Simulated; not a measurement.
# LiPb: ions taken out, part 2 of 4

The task, for LiPb: relax the crystal and take Li out step by step and find the energy, voltage and change of the cell.

DFT PBE, scalar-relativistic, plane waves, PAW. The steps go on from the part before.

**6. A loose first relaxation**

Input file input.yaml:

```yaml
crystal:
  lattice:
    - [3.5689889626, 0.0, 0.0]
    - [0.0, 3.5689889626, 0.0]
    - [0.0, 0.0, 3.5689889626]
  atoms:
    - { symbol: Pb, position: [0.0, 0.0, 0.0] }
basis:
  ecutwfc: 420
kpoints:
  mp_grid: { grid: [6, 6, 6] }
hamiltonian:
  xc: pbe
scf:
  occupations: { method: gaussian, width: 0.1 }
output:
  forces: true
  stress: true
  eigenvalues: true
relax:
  adjacent_minimum: "off"
  f_tol: 0.0325
  max_steps: 70
  cell: { stress_tol: 0.24 }
```

Launch:

```
$ dft run input.yaml --threads 2 --pin off --max-ram 5120MiB --backend cpu --events-out ev --progress --plain --runs-dir out
```

The program printed:

```text
Warning: RAYON_NUM_THREADS=2 ignored (pool sized by the plan → 2); use --threads N
Engine: dft, aarch64-unknown-linux-gnu
Pseudopotentials: kind: paw
Pseudopotential: Pb, paw, valence charge 14, recommended cutoff 420 eV (normal), Pb.paw
Functional definition: PBE
  parameter kappa = 0.804
  parameter beta = 0.06672455060314922
  exchange = pbe_x(kappa = kappa, mu = beta*pi^2/3)
  correlation = pbe_c(beta = beta)
Crystal: 1 atoms, lattice volume = 45.461 Å³
Basis set: ecut = 420 eV, 895 PW (Γ), exchange–correlation on 48×48×48 points (8 copies of the dense FFT grid, shifted against one another)
Bands: 11, of which v1, the nominal top of the filled ones, is band 7 counted from 1 (6 counted from 0)
Symmetry: 48 space group operations
Space group: Pm-3m (ITA 221), of the structure as read, at distance tolerance 3.6e-5 Å
k-points: 20 of 216
Non-local potential: Pb, projectors of the file, l = 0: 2, l = 1: 2, l = 2: 2, l = 3: 2
PAW form: soft (Blöchl's): semilocal exchange-correlation on the pseudo side does not see the compensation charge
PAW one-centre angular grid: Pb, 590 points (default); XC on 64 Gauss nodes
Initial density: superposition of atomic densities (neutral atoms: chi_scale 0, normalization atom), corrected by the library's trained network
Initial wavefunctions: pseudopotential atomic-orbital guess
Functional: x = pbe(κ = 0.804, μ = 0.2195149727645171), c = pbe(β = 0.06672455060314922)
SCF iter   1: F=—  HF=-11905.976183 eV  |F-HF|=—  |Δ(HF+E_count)|=         —  Δρ=7.85e-4  dr2=2.47e-4  ethr=1.77e-3  ⟨swp⟩=5.5  Hψ=1390  notcnv=0
preconditioner: auto → LDOS  [metal: Δε(μ)=0.106 eV  Ē_g=18.581 eV  σ=0.100 eV  W_gap=0.47  n_scr=6 (ndim 8)  ℏωp=20.6 eV  f_vac=0.015  D(μ)=1.71/eV (n_scr^D=18)  β→1.0]
SCF iter   2: F=—  HF=-11905.976512 eV  |F-HF|=—  |Δ(HF+E_count)|=   3.29e-4  Δρ=4.31e-4  dr2=5.79e-5  ethr=1.77e-6  ⟨swp⟩=2.0  Hψ=564  notcnv=0
preconditioner: auto → none  [metal: Δε(μ)=0.106 eV  Ē_g=18.569 eV  σ=0.100 eV  W_gap=0.47  n_scr=6 (ndim 8)  ℏωp=20.6 eV  f_vac=0.006  D(μ)=1.70/eV (n_scr^D=18)  β→0.5]
SCF iter   3: F=—  HF=-11905.976566 eV  |F-HF|=—  |Δ(HF+E_count)|=   5.37e-5  Δρ=1.35e-4  dr2=9.24e-6  ethr=4.14e-7  ⟨swp⟩=2.0  Hψ=354  notcnv=0
SCF iter   4: F=—  HF=-11905.976572 eV  |F-HF|=—  |Δ(HF+E_count)|=   6.54e-6  Δρ=4.22e-5  dr2=5.89e-7  ethr=6.60e-8  ⟨swp⟩=2.9  Hψ=354  notcnv=0
iter 5 did not close the SCF: its close was put off for the readings that it lacked (scf_convergence_deferred on its scf_iter line)
SCF iter   5: F=-11905.976573 eV  HF=-11905.976573 eV  |F-HF|=1.93e-8  |Δ(HF+E_count)|=   4.42e-7  Δρ=9.16e-6  dr2=2.99e-8  ethr=4.21e-9  ⟨swp⟩=2.0  Hψ=354  notcnv=0
SCF iter   6: F=-11905.976573 eV  HF=-11905.976573 eV  |F-HF|=8.79e-10  |Δ(HF+E_count)|=   3.29e-9  Δρ=1.64e-6  dr2=1.02e-9  ethr=2.14e-10  ⟨swp⟩=3.1  Hψ=899  notcnv=0
SCF 1 converged in 6 iterations: F = -11905.976573 eV  dr2 = 1.02e-9
relax step   1: F+E_penalty+E_count = -11905.97657255 eV  Δ(F+E_penalty+E_count) = +0.000e0 eV  max|allowed force component| = 0.000e0 eV/Å  Δτ_max = 0.0000 Å  P = -4.863 GPa  Ω = 45.461 Å³  (6 SCF iters, dr2 threshold 1.00e-7 eV, accepted)
Crystal: 1 atoms, lattice volume = 39.153 Å³
Basis set: ecut = 420 eV, 751 PW (Γ), exchange–correlation on 48×48×48 points (8 copies of the dense FFT grid, shifted against one another)
Initial density: handed on by an earlier stage of this run
Initial wavefunctions: those handed on with the density
iter 1 solved again at ethr=4.54e-6 eV; its pass at ethr=3.10e-3 eV (dr2=6.35e-4 eV) is discarded
SCF iter   1: F=—  HF=-11906.140092 eV  |F-HF|=—  |Δ(HF+E_count)|=         —  Δρ=1.47e-3  dr2=7.63e-4  ethr=4.54e-6  ⟨swp⟩=2.3  Hψ=2156  notcnv=0
preconditioner: auto → none  [insulator: Δε(μ)=0.276 eV  Ē_g=19.055 eV  σ=0.100 eV  W_gap=0.58  n_scr=6 (ndim 8)  ℏωp=22.2 eV  f_vac=0.000  D(μ)=2.21/eV (n_scr^D=18)  ε∞_Penn≈2.4]
SCF iter   2: F=—  HF=-11906.140212 eV  |F-HF|=—  |Δ(HF+E_count)|=   1.19e-4  Δρ=8.48e-4  dr2=2.06e-4  ethr=4.54e-6  ⟨swp⟩=2.4  Hψ=353  notcnv=0
SCF iter   3: F=—  HF=-11906.140324 eV  |F-HF|=—  |Δ(HF+E_count)|=   1.12e-4  Δρ=1.69e-4  dr2=1.28e-5  ethr=1.47e-6  ⟨swp⟩=1.4  Hψ=232  notcnv=0
SCF iter   4: F=—  HF=-11906.140320 eV  |F-HF|=—  |Δ(HF+E_count)|=   4.00e-6  Δρ=1.08e-5  dr2=2.27e-8  ethr=7.14e-10  ⟨swp⟩=5.3  Hψ=1429  notcnv=0
SCF iter   5: F=-11906.140320 eV  HF=-11906.140320 eV  |F-HF|=3.09e-10  |Δ(HF+E_count)|=   4.53e-8  Δρ=8.44e-7  dr2=3.42e-10  ethr=1.62e-10  ⟨swp⟩=2.0  Hψ=698  notcnv=0
SCF 2 converged in 5 iterations: F = -11906.140320 eV  dr2 = 3.42e-10
relax step   2: F+E_penalty+E_count = -11906.14032020 eV  Δ(F+E_penalty+E_count) = -1.637e-1 eV  max|allowed force component| = 0.000e0 eV/Å  Δτ_max = 0.0000 Å  P = -3.124 GPa  Ω = 39.153 Å³  energy of the carried Pulay correction = +6.768e-4 eV  (5 SCF iters, dr2 threshold 1.00e-7 eV, accepted)
Crystal: 1 atoms, lattice volume = 33.437 Å³
Basis set: ecut = 420 eV, 619 PW (Γ), exchange–correlation on 48×48×48 points (8 copies of the dense FFT grid, shifted against one another)
iter 1 solved again at ethr=1.36e-5 eV; its pass at ethr=3.10e-3 eV (dr2=1.91e-3 eV) is discarded
SCF iter   1: F=—  HF=-11906.191006 eV  |F-HF|=—  |Δ(HF+E_count)|=         —  Δρ=2.88e-3  dr2=2.10e-3  ethr=1.36e-5  ⟨swp⟩=2.4  Hψ=2131  notcnv=0
preconditioner: auto → none  [insulator: Δε(μ)=0.129 eV  Ē_g=19.762 eV  σ=0.100 eV  W_gap=0.52  n_scr=6 (ndim 8)  ℏωp=24.0 eV  f_vac=0.000  D(μ)=1.57/eV (n_scr^D=18)  ε∞_Penn≈2.5]
SCF iter   2: F=—  HF=-11906.191406 eV  |F-HF|=—  |Δ(HF+E_count)|=   4.00e-4  Δρ=1.65e-3  dr2=5.74e-4  ethr=1.36e-5  ⟨swp⟩=2.1  Hψ=358  notcnv=0
SCF iter   3: F=—  HF=-11906.191724 eV  |F-HF|=—  |Δ(HF+E_count)|=   3.18e-4  Δρ=3.13e-4  dr2=3.64e-5  ethr=4.10e-6  ⟨swp⟩=1.8  Hψ=243  notcnv=0
SCF iter   4: F=—  HF=-11906.191719 eV  |F-HF|=—  |Δ(HF+E_count)|=   4.98e-6  Δρ=2.05e-5  dr2=7.42e-8  ethr=7.14e-10  ⟨swp⟩=6.0  Hψ=1471  notcnv=0
SCF iter   5: F=-11906.191720 eV  HF=-11906.191720 eV  |F-HF|=6.84e-10  |Δ(HF+E_count)|=   1.50e-7  Δρ=1.28e-6  dr2=2.90e-10  ethr=5.30e-10  ⟨swp⟩=2.5  Hψ=712  notcnv=0
SCF 3 converged in 5 iterations: F = -11906.191720 eV  dr2 = 2.90e-10
relax step   3: F+E_penalty+E_count = -11906.19171962 eV  Δ(F+E_penalty+E_count) = -5.140e-2 eV  max|allowed force component| = 0.000e0 eV/Å  Δτ_max = 0.0000 Å  P = +0.930 GPa  Ω = 33.437 Å³  energy of the carried Pulay correction = +1.469e-3 eV  (5 SCF iters, dr2 threshold 1.00e-7 eV, accepted)
Crystal: 1 atoms, lattice volume = 34.596 Å³
Basis set: ecut = 420 eV, 691 PW (Γ), exchange–correlation on 48×48×48 points (8 copies of the dense FFT grid, shifted against one another)
iter 1 solved again at ethr=7.25e-7 eV; its pass at ethr=3.10e-3 eV (dr2=1.01e-4 eV) is discarded
SCF iter   1: F=—  HF=-11906.193784 eV  |F-HF|=—  |Δ(HF+E_count)|=         —  Δρ=6.71e-4  dr2=1.16e-4  ethr=7.25e-7  ⟨swp⟩=2.0  Hψ=2104  notcnv=0
preconditioner: auto → none  [metal: Δε(μ)=0.092 eV  Ē_g=19.649 eV  σ=0.100 eV  W_gap=0.42  n_scr=6 (ndim 8)  ℏωp=23.6 eV  f_vac=0.000  D(μ)=1.83/eV (n_scr^D=18)]
SCF iter   2: F=—  HF=-11906.193816 eV  |F-HF|=—  |Δ(HF+E_count)|=   3.11e-5  Δρ=3.88e-4  dr2=3.22e-5  ethr=7.25e-7  ⟨swp⟩=2.0  Hψ=354  notcnv=0
SCF iter   3: F=—  HF=-11906.193847 eV  |F-HF|=—  |Δ(HF+E_count)|=   3.16e-5  Δρ=7.51e-5  dr2=2.20e-6  ethr=2.30e-7  ⟨swp⟩=1.9  Hψ=253  notcnv=0
SCF iter   4: F=-11906.193847 eV  HF=-11906.193847 eV  |F-HF|=8.97e-9  |Δ(HF+E_count)|=   6.76e-7  Δρ=4.77e-6  dr2=5.69e-9  ethr=7.14e-10  ⟨swp⟩=4.2  Hψ=1334  notcnv=0
SCF 4 converged in 4 iterations: F = -11906.193847 eV  dr2 = 5.69e-9
relax step   4: F+E_penalty+E_count = -11906.19384651 eV  Δ(F+E_penalty+E_count) = -2.127e-3 eV  max|allowed force component| = 0.000e0 eV/Å  Δτ_max = 0.0000 Å  P = -0.248 GPa  Ω = 34.596 Å³  energy of the carried Pulay correction = +1.291e-3 eV  (4 SCF iters, dr2 threshold 1.00e-7 eV, accepted)
Crystal: 1 atoms, lattice volume = 34.345 Å³
iter 1 solved again at ethr=1.56e-7 eV; its pass at ethr=3.10e-3 eV (dr2=2.19e-5 eV) is discarded
SCF iter   1: F=—  HF=-11906.194080 eV  |F-HF|=—  |Δ(HF+E_count)|=         —  Δρ=1.45e-4  dr2=5.29e-6  ethr=1.56e-7  ⟨swp⟩=3.0  Hψ=1905  notcnv=0
preconditioner: auto → none  [metal: Δε(μ)=0.099 eV  Ē_g=19.671 eV  σ=0.100 eV  W_gap=0.44  n_scr=6 (ndim 8)  ℏωp=23.7 eV  f_vac=0.000  D(μ)=1.78/eV (n_scr^D=18)]
SCF iter   2: F=—  HF=-11906.194090 eV  |F-HF|=—  |Δ(HF+E_count)|=   1.03e-5  Δρ=8.37e-5  dr2=1.46e-6  ethr=3.78e-8  ⟨swp⟩=2.0  Hψ=356  notcnv=0
SCF iter   3: F=—  HF=-11906.194091 eV  |F-HF|=—  |Δ(HF+E_count)|=   8.43e-7  Δρ=1.65e-5  dr2=1.06e-7  ethr=1.04e-8  ⟨swp⟩=1.9  Hψ=247  notcnv=0
SCF iter   4: F=-11906.194091 eV  HF=-11906.194091 eV  |F-HF|=3.86e-10  |Δ(HF+E_count)|=   3.45e-8  Δρ=1.03e-6  dr2=2.31e-10  ethr=7.14e-10  ⟨swp⟩=5.0  Hψ=1097  notcnv=0
SCF 5 converged in 4 iterations: F = -11906.194091 eV  dr2 = 2.31e-10
relax step   5: F+E_penalty+E_count = -11906.19409094 eV  Δ(F+E_penalty+E_count) = -2.444e-4 eV  max|allowed force component| = 0.000e0 eV/Å  Δτ_max = 0.0000 Å  P = -0.015 GPa  Ω = 34.345 Å³  energy of the carried Pulay correction = +1.328e-3 eV  (4 SCF iters, dr2 threshold 1.00e-7 eV, accepted)
Initial wavefunctions: pseudopotential atomic-orbital guess (no wavefunctions were taken with the density)
iter 1 solved again at ethr=1.78e-7 eV; its pass at ethr=3.10e-3 eV (dr2=2.49e-5 eV) is discarded
SCF iter   1: F=—  HF=-11906.193477 eV  |F-HF|=—  |Δ(HF+E_count)|=         —  Δρ=2.42e-4  dr2=3.44e-6  ethr=1.78e-7  ⟨swp⟩=3.5  Hψ=2092  notcnv=0
preconditioner: auto → none  [metal: Δε(μ)=0.100 eV  Ē_g=19.673 eV  σ=0.100 eV  W_gap=0.44  n_scr=6 (ndim 8)  ℏωp=23.7 eV  f_vac=0.000  D(μ)=1.78/eV (n_scr^D=18)]
SCF iter   2: F=—  HF=-11906.193487 eV  |F-HF|=—  |Δ(HF+E_count)|=   1.06e-5  Δρ=1.14e-4  dr2=6.39e-7  ethr=2.46e-8  ⟨swp⟩=2.1  Hψ=361  notcnv=0
SCF iter   3: F=—  HF=-11906.193487 eV  |F-HF|=—  |Δ(HF+E_count)|=   1.75e-7  Δρ=2.07e-5  dr2=2.36e-8  ethr=4.56e-9  ⟨swp⟩=2.0  Hψ=264  notcnv=0
SCF iter   4: F=—  HF=-11906.193487 eV  |F-HF|=—  |Δ(HF+E_count)|=   4.44e-8  Δρ=2.28e-6  dr2=4.33e-10  ethr=1.69e-10  ⟨swp⟩=2.0  Hψ=359  notcnv=0
SCF iter   5: F=-11906.193487 eV  HF=-11906.193487 eV  |F-HF|=3.64e-12  |Δ(HF+E_count)|=  8.60e-10  Δρ=1.34e-7  dr2=2.46e-12  ethr=1.65e-12  ⟨swp⟩=5.3  Hψ=946  notcnv=0
SCF 6 converged in 5 iterations: F = -11906.193487 eV  dr2 = 2.46e-12
relax step   6: F+E_penalty+E_count = -11906.19348730 eV  Δ(F+E_penalty+E_count) = +6.036e-4 eV  max|allowed force component| = 0.000e0 eV/Å  Δτ_max = 0.0000 Å  P = -0.039 GPa  Ω = 34.345 Å³  stress off target by 3.86e-2 GPa  SCF on the basis re-selected at this cell (its energy is not comparable with the rows above)  (5 SCF iters)
basis re-selected at this cell: Δ(F+E_penalty+E_count) = +6.036e-4 eV, ΔP = -0.023 GPa vs the last step (what re-selecting the basis moved, of the pressure what is left beyond the Pulay correction that the steps carried, after the strain that the cell walked since its last selection, with what the two solves' SCF thresholds leave and, on support functions, any second-order correction that the steps lacked; it is no measure of the basis error at this ecutwfc). This SCF's stress stands 3.86e-2 GPa from its target on what of the cell is left free (relax.cell.stress_tol is 2.40e-1 GPa) and its largest allowed force component is 0.00e0 eV/Å (relax.f_tol is 3.25e-2 eV/Å): within both
SCF converged after 5 iterations
Free energy (F): -11906.193487 eV
Harris-Foulkes:  -11906.193487 eV  (|F-HF|=3.64e-12)
Internal energy: -11906.184607 eV  (E = F + TS)
E sigma→0 (E₀):  -11906.189047 eV
Entropy (-TS):   -0.008881 eV (-8.881 meV/atom)
Fermi energy:    8.781492 eV
--- Per-component energies (eV) ---
  E_band       = -61.895809
  E_kinetic    = 288.891039
  E_local      = -1140.353515  (includes V_loc(G=0)·N_el)
  E_nonlocal   = 349.737831
  E_hartree    = 454.088437
  E_xc         = -219.974144
  E_vxc        = -131.535125  (∫ρ·V_xc dr)
  E_paw        = -10406.812907  (= ΣΔE_a)
  E_vpaw       = -336.813009  (= ΣTr[D̂ρ^β])
  E_aug_tail   = 0.000044  (compensation charges beyond the density's cutoff)
  E_ewald      = -1231.761392
  E_smearing   = -0.008881  (= −TS)
  E_closure    = 0.000000  (closes the sum)
  Σ components = -11906.193487   (vs F -11906.193487, Δ=0.00e0)
--- Forces (eV/Å), atoms counted from 1 ---
  atom   1  Pb    -0.00000000    -0.00000000    -0.00000000
  max |Σ_I F_I| component: 2.26e-32 eV/Å
--- Stress (GPa, compression-positive) ---
       -0.038612      -0.000000      -0.000000
       -0.000000      -0.038612       0.000000
       -0.000000       0.000000      -0.038612
  P = ⅓ Tr σ = -0.0386 GPa (-0.386 kbar)
--- Band table (eV; the first three rows and the last of 20) ---
  k-point 0: bands = ["-8.2266", "-8.2266", "-7.6799", "-7.6799", "-7.6799", "-2.1226", "13.8298", "13.8298", "13.8298", "16.6670", "18.1699"]
  k-point 1: bands = ["-8.2195", "-8.1232", "-7.7169", "-7.7169", "-7.6768", "-1.7433", "10.6050", "14.2597", "14.2597", "17.4394", "18.3979"]
  k-point 2: bands = ["-8.2051", "-7.9205", "-7.7899", "-7.7899", "-7.6707", "-0.6828", "6.9282", "15.3240", "15.3240", "18.3473", "19.0858"]
  k-point 19: bands = ["-8.0007", "-8.0007", "-8.0007", "-7.4943", "-7.4943", "4.7616", "9.2280", "9.2280", "9.2280", "15.3431", "15.3431"]
--- Relaxed structure (5 steps of the walk, 5 accepted, 1 SCFs on fresh bases) ---
  F+E_penalty+E_count = -11906.19348730 eV   max|allowed force component| = 0.000e0 eV/Å   (the final SCF, on the basis selected at the relaxed cell)
  cell:  # Å, volume = 34.3454 Å³
    - [3.2505448312548166, 5.10466038068393e-33, 1.8296334471678737e-33]
    - [5.10466038068393e-33, 3.2505448312548166, 0.0]
    - [1.8296334471678737e-33, 0.0, 3.2505448312548166]
  atoms:
    - { symbol: Pb, position: [0.0, 0.0, 0.0] }
```

Run time: 2.1 s. Hardware: 2 threads of Arm Neoverse V2, shared host; peak memory 0.31 GiB.

The steps of the relaxation:

```
step  energy from step 1 (eV/cell)  largest force component (eV/Å)  pressure (GPa)  volume (Å³)
   1                        0.0000                          0.0000           -4.86        45.46
   2                       -0.1637                          0.0000           -3.12        39.15
   3                       -0.2151                          0.0000            0.93        33.44
   4                       -0.2173                          0.0000           -0.25        34.60
   5                       -0.2175                          0.0000           -0.02        34.35
   6                       -0.2169                          0.0000           -0.04        34.35
```

Step 1 is the start. Step 6 repeats the geometry before on a plane-wave basis chosen anew for that cell, so the energy can jump there without any move; the table keeps such jumps.

| input's cell | before | after | change |
| --- | --- | --- | --- |
| a (Å) | 3.569 | 3.251 | -8.9 % |
| b (Å) | 3.569 | 3.251 | -8.9 % |
| c (Å) | 3.569 | 3.251 | -8.9 % |
| volume (Å³/atom) | 45.46 | 34.35 | -24.5 % |

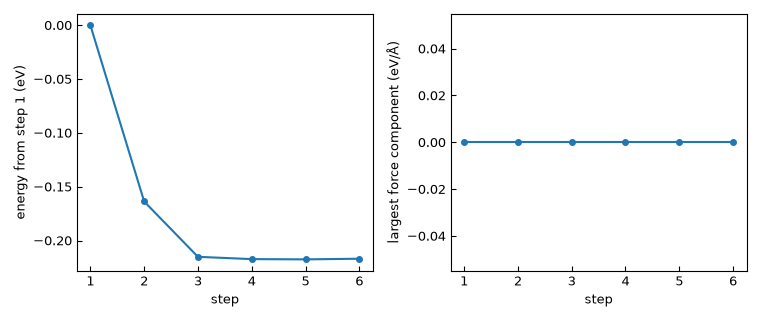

How energy and force went from step to step.

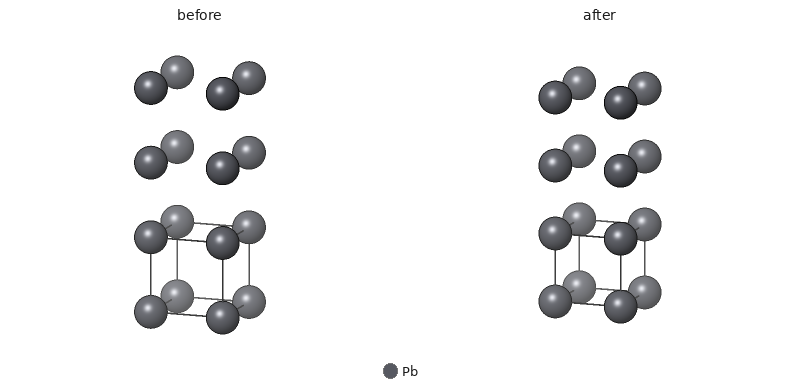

Before and after, at one scale, seen slightly off an axis. 1×1×3 cells are drawn; atoms on the faces stand again on the opposite ones.

**7. Full relaxation**

Input file input.yaml:

```yaml
crystal:
  lattice:
    - [3.2505448313, 0.0, 0.0]
    - [0.0, 3.2505448313, 0.0]
    - [0.0, 0.0, 3.2505448313]
  atoms:
    - { symbol: Pb, position: [0.0, 0.0, 0.0] }
basis:
  ecutwfc: 420
kpoints:
  mp_grid: { grid: [12, 12, 12] }
hamiltonian:
  xc: pbe
scf:
  occupations: { method: gaussian, width: 0.1 }
output:
  forces: true
  stress: true
  eigenvalues: true
relax:
  adjacent_minimum: "off"
  f_tol: 0.025
  max_steps: 70
  cell: { stress_tol: 0.12 }
```

Launch:

```
$ dft run input.yaml --threads 2 --pin off --max-ram 5120MiB --backend cpu --events-out ev --progress --plain --runs-dir out
```

The program printed, shortened:

```text
Warning: RAYON_NUM_THREADS=2 ignored (pool sized by the plan → 2); use --threads N
[...]
[... 3 set-up lines as earlier in the session ...]
[...]
Crystal: 1 atoms, lattice volume = 34.345 Å³
Basis set: ecut = 420 eV, 691 PW (Γ), exchange–correlation on 48×48×48 points (8 copies of the dense FFT grid, shifted against one another)
[...]
--- Relaxed structure (2 steps of the walk, 2 accepted, 1 SCFs on fresh bases) ---
  F+E_penalty+E_count = -11906.21393277 eV   max|allowed force component| = 0.000e0 eV/Å   (the final SCF, on the basis selected at the relaxed cell)
  cell:  # Å, volume = 34.4670 Å³
    - [3.254377886453304, -2.5679065925163143e-34, 0.0]
    - [-1.925929944387236e-34, 3.254377886453304, -8.024708101613482e-36]
    - [6.419766481290786e-35, 0.0, 3.254377886453304]
  atoms:
    - { symbol: Pb, position: [0.0, 0.0, 0.0] }
```

It took 2.7 s on 2 threads of Arm Neoverse V2, shared host; peak memory 0.35 GiB.

Step by step:

```
step  energy from step 1 (eV/cell)  largest force component (eV/Å)  pressure (GPa)  volume (Å³)
   1                        0.0000                          0.0000            0.13        34.35
   2                        0.0000                          0.0000            0.00        34.47
   3                       -0.0001                          0.0000            0.00        34.47
```

Step 1 is the start. Step 3 repeats the geometry before on a plane-wave basis chosen anew for that cell, so the energy can jump there without any move; the table keeps such jumps.

| input's cell | before | after | change |
| --- | --- | --- | --- |
| a (Å) | 3.251 | 3.254 | +0.1 % |
| b (Å) | 3.251 | 3.254 | +0.1 % |
| c (Å) | 3.251 | 3.254 | +0.1 % |
| volume (Å³/atom) | 34.35 | 34.47 | +0.4 % |

**8. Changing settings: ecutwfc 800 eV**

Input file input.yaml:

```yaml
crystal:
  lattice:
    - [3.2543778865, 0.0, 0.0]
    - [0.0, 3.2543778865, 0.0]
    - [0.0, 0.0, 3.2543778865]
  atoms:
    - { symbol: Pb, position: [0.0, 0.0, 0.0] }
basis:
  ecutwfc: "800 eV"
kpoints:
  mp_grid: { grid: [12, 12, 12] }
hamiltonian:
  xc: pbe
scf:
  occupations: { method: gaussian, width: 0.1 }
output:
  forces: true
  eigenvalues: true
  stress: true
```

Launch:

```
$ dft run input.yaml --threads 2 --pin off --max-ram 5120MiB --backend cpu --events-out ev --progress --plain --runs-dir out
```

The program printed, shortened:

```text
Warning: RAYON_NUM_THREADS=2 ignored (pool sized by the plan → 2); use --threads N
[...]
[... 3 set-up lines as earlier in the session ...]
[...]
Crystal: 1 atoms, lattice volume = 34.467 Å³
Basis set: ecut = 800 eV, 1791 PW (Γ), exchange–correlation on 64×64×64 points (8 copies of the dense FFT grid, shifted against one another)
[...]
Fermi energy:    8.958033 eV
[...]
--- Forces (eV/Å), atoms counted from 1 ---
  atom   1  Pb     0.00000000     0.00000000     0.00000000
[...]
--- Stress (GPa, compression-positive) ---
        0.002604      -0.000000       0.000000
       -0.000000       0.002604      -0.000000
        0.000000       0.000000       0.002604
  P = ⅓ Tr σ = 0.0026 GPa (0.026 kbar)
--- Band table (eV; the first three rows and the last of 84) ---
  k-point 0: bands = ["-8.2536", "-8.2536", "-7.7126", "-7.7126", "-7.7126", "-2.1406", "13.7766", "13.7766", "13.7766", "16.6037", "18.1098"]
[...]
```

It took 1.7 s on 2 threads of Arm Neoverse V2, shared host; peak memory 0.4 GiB.

| run | ending | energy change | pressure (GPa) | gap (eV) | force (eV/Å) | cycles | time |
| --- | --- | --- | --- | --- | --- | --- | --- |
| step 7 | converged | 0 | 0.0 | 0.00 | 0.00 | - | 2.7 s |
| variant | converged | -0.7 meV/atom | 0.0 | 0.00 | 0.00 | 6 | 1.7 s |

Changing the cutoff moves the energy by -0.7 meV/atom. More plane waves (800 against 420 eV) lower the energy, so the reference carries about that much basis error.

**9. Next: 1 of 2 Li taken out**

What is left holds 1 Li, 2 Pb; the cell stays neutral.

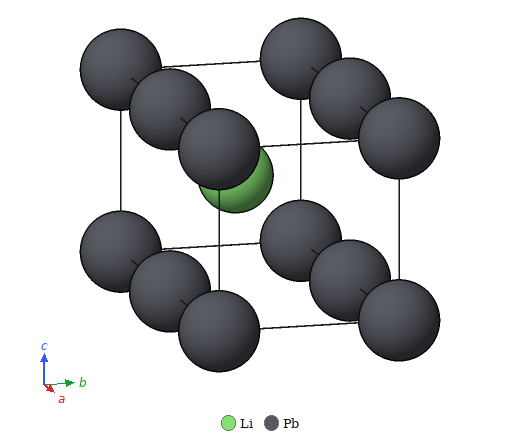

As built, seen slightly off an axis (lithium green, lead dark grey). One cell is drawn; atoms on the faces stand again on the opposite ones.

**10. A first look at the start**

Input file input.yaml:

```yaml
crystal:
  lattice:
    - [7.1379779252, 0.0, 0.0]
    - [0.0, 3.5689889626, 0.0]
    - [0.0, 0.0, 3.5689889626]
  atoms:
    - { symbol: Li, position: [0.25, 0.5, 0.5] }
    - { symbol: Pb, position: [0.5, 0.0, 0.0] }
    - { symbol: Pb, position: [0.0, 0.0, 0.0] }
basis:
  ecutwfc: 420
kpoints:
  mp_grid: { grid: [4, 6, 6] }
hamiltonian:
  xc: pbe
scf:
  occupations: { method: gaussian, width: 0.1 }
output:
  forces: true
  stress: true
  eigenvalues: true
```

Launch:

```
$ dft run input.yaml --threads 2 --pin off --max-ram 5120MiB --backend cpu --events-out ev --progress --plain --runs-dir out
```

The program printed, shortened:

```text
[...]
SCF converged after 6 iterations
Free energy (F): -24017.764022 eV
[...]
E sigma→0 (E₀):  -24017.761214 eV
Entropy (-TS):   -0.005616 eV (-1.872 meV/atom)
Fermi energy:    6.751176 eV
[...]
--- Forces (eV/Å), atoms counted from 1 ---
  atom   1  Li    -0.00000000     0.00000000     0.00000000
  atom   2  Pb     0.25693986     0.00000000     0.00000000
  atom   3  Pb    -0.25693986    -0.00000000     0.00000000
[...]
--- Stress (GPa, compression-positive) ---
       -1.908536      -0.000000       0.000000
        0.000000      -2.819779       0.000000
        0.000000       0.000000      -2.819779
  P = ⅓ Tr σ = -2.5160 GPa (-25.160 kbar)
--- Band table (eV; the first three rows and the last of 30) ---
  k-point 0: bands = ["-39.6769", "-10.0704", "-10.0560", "-10.0443", "-9.9024", "-9.9024", "-9.8721", "-9.8366", "-9.8366", "-9.8270", "-9.8214", "-3.2121", "-1.7648", "3.5754", "9.7536", "9.7536", "9.8117", "11.7395", "11.7395", "12.4542"]
[...]
```

Run time: 1.3 s. Hardware: 2 threads of Arm Neoverse V2, shared host; peak memory 0.38 GiB.

Read-out: pressure -2.5 GPa, largest force 0.26 eV/Å, gap on this mesh none (metal). With stress or forces this large, a rough relaxation on a coarse mesh goes ahead of the careful one.

[end of part 2 of 4]
